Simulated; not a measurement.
# H3O (doublet): trial inputs and their diagnosis at distance H1–H2 along a hydrogen transfer = 0.962 Å

2 inputs are run for H3O (doublet) as typed; the log has to tell whether the result can be used and what must change.

Computed with an electronic-structure code, Gaussian basis. Level: the settings change from run to run.

### 1 The geometry

The geometry derives from fragments relaxed apart (PBE0/def2-TZVP) and kept rigid, so it is no stationary point. A hydrogen atom is moved between rigid fragments.

4 atoms, charge 0, spin multiplicity 2.

Atoms are counted from 1 here; the program's logs count them from 0.

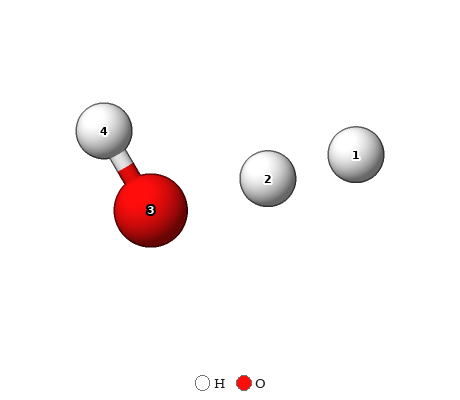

The structure; hydrogen white, oxygen red; atoms are numbered from 1 in the order of the file.

### 2 Attempt 1

Contents of in.yaml:

```yaml
crystal:
  periodic: [false, false, false]
  atoms:
    - {symbol: H, position_ang: [-2.067838, 0.049803, 0.000000]}
    - {symbol: H, position_ang: [-1.105838, 0.049803, 0.000000]}
    - {symbol: O, position_ang: [0.173162, 0.049803, 0.000000]}
    - {symbol: H, position_ang: [0.425020, -0.890147, 0.000000]}
basis:
  gaussian: {orbitals: 6-31G}
correlation: {method: fic_mrcisd_q, electrons: outside_noble_gas, active_space: {window: {electrons: 3, orbitals: 3}}}
magnetization: {spin_polarized: true, initial_magnetization: 1}
```

Run with:

```bash
dft run in.yaml --threads 1 --pin off --events-out ev --progress --plain --max-ram 2393MiB
```

Standard output:

```text
Error: invalid value for `correlation.active_space`: it starts from restricted Hartree–Fock orbitals; set hamiltonian.xc: hf without magnetization.spin_polarized
```

Wall time 0.03 s (1 thread of Arm Neoverse V1, shared host).

What is wrong: The run was refused. An active space is asked on unrestricted orbitals. To mend it, drop spin_polarized: true.

### 3 Attempt 2

Contents of in.yaml:

```yaml
crystal:
  periodic: [false, false, false]
  atoms:
    - {symbol: H, position_ang: [-2.067838, 0.049803, 0.000000]}
    - {symbol: H, position_ang: [-1.105838, 0.049803, 0.000000]}
    - {symbol: O, position_ang: [0.173162, 0.049803, 0.000000]}
    - {symbol: H, position_ang: [0.425020, -0.890147, 0.000000]}
basis:
  gaussian: {orbitals: "6-31G*"}
magnetization: {spin_polarized: false, initial_magnetization: 1}
correlation: {active_space: {ras: {orbitals: [4, 1, 15], electrons: 29, max_holes: 2, max_particles: 2}, fixed_orbitals: true}}
scf: {lower_state_search: full}
```

The command is unchanged.

Standard output:

```text
Functional definition: HF
  name "HF"
  cite "Fock, Z. Phys. 61, 126 (1930) doi:10.1007/BF01340294"
  parent pbe
  exchange = exact_x
  correlation = 0
221 factors; integrals over basis functions are off by at most 1.0e-3 eV
mean field evaluation 1: about -2078.1718 eV, gradient 2.7e1 eV
mean field evaluation 2: about -2078.1726 eV, gradient 2.7e1 eV
mean field evaluation 4: about -2080.1190 eV, gradient 1.8e0 eV
mean field evaluation 8: about -2080.2609 eV, gradient 5.3e-1 eV
mean field evaluation 16: about -2080.2666 eV, gradient 2.5e-6 eV
mean field evaluation 32: about -2080.2664 eV, gradient 1.5e-1 eV
mean field evaluation 64: about -2079.7648 eV, gradient 2.0e-6 eV
mean field -2080.26656789 eV, -76.4483863146 hartree, gradient 2.5e-6 eV, S^2 0.750000; 9 other end points of the search recorded, 0 dependent functions left out
reference -2080.26656789 eV, -76.4483863146 hartree; 6, 5 occupied and 15, 16 virtual orbitals, 221 factors
Error: 29 electrons in 20 orbitals form no window around the highest filled level of the reference
```

It took 0.15 s on 1 thread of Arm Neoverse V1, shared host.

What is wrong: The run stopped with an error. The electron count of the restricted space is wrong. Fix: count the correlated electrons again.

### 4 How the runs ended

```csv
attempt,level,ended,cause,time
1,"MRCISD+Q(3,3)/6-31G",refused,an active space is asked on unrestricted orbitals,0.03 s
2,CISD/6-31G*,stopped by an error,the electron count of the restricted space is wrong,0.15 s
```

1 refused, 1 stopped by an error.
